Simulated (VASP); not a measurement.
# The band structure of K₂Te under strain

K₂Te (space group Fm3̄m, No. 225); a = 8.152 Å. Calculated in VASP with the LDA functional (6 × 6 × 6 k-points). Changes of the cell edges count from the unstrained cell. Each panel has its zero at its own valence-band top.

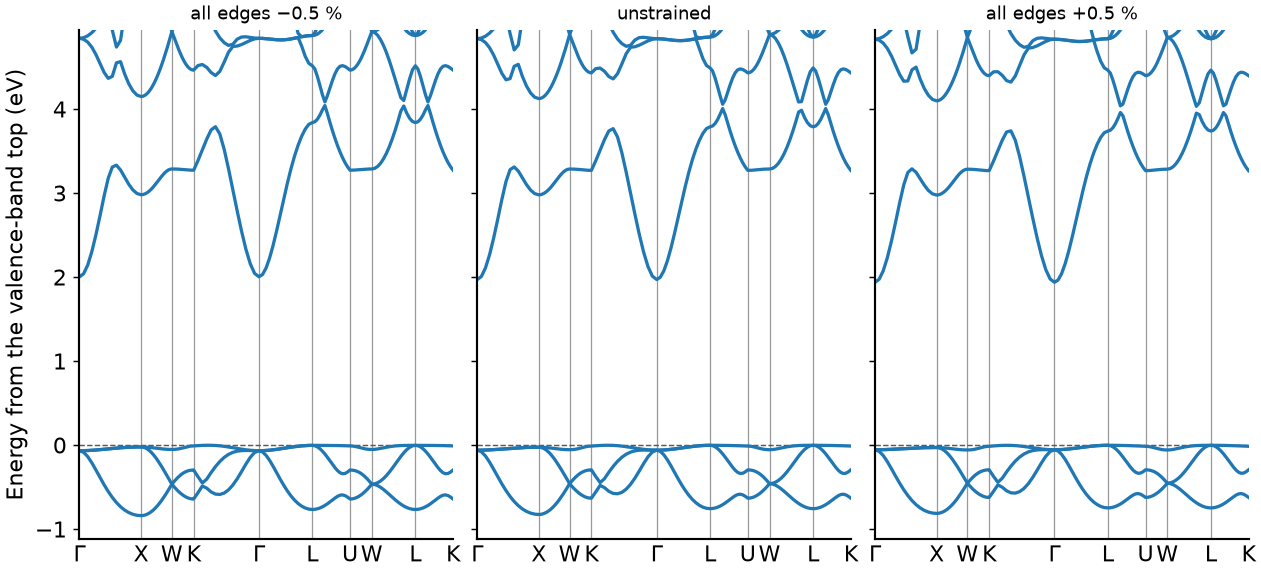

```
            cell  gap on the path (eV)  smallest vertical gap (eV)                                     valence top  conduction bottom
all edges −0.5 %                  2.01                        2.07  between K and Γ (about 20 % of the way from K)                  Γ
      unstrained                  1.97                        2.03                                               L                  Γ
all edges +0.5 %                  1.94                        1.99                                               L                  Γ
```

The gap on this path is largest at all edges −0.5 %, 2.01 eV, and smallest at all edges +0.5 %, 1.94 eV. Gaps from LDA tend to fall short of measured ones, often by a third or more. Spin–orbit coupling is left out; with Te in the crystal it would split and shift some of these bands, gaps included.

What the underlying runs cost (VASP, SCF and bands, LDA, K2Te, 3 atoms, k-mesh 6×6×6, cutoff 400 eV): 3 runs, 26 to 27 s each, on 4 MPI ranks of Intel Xeon 6975P-C (Granite Rapids), shared host.
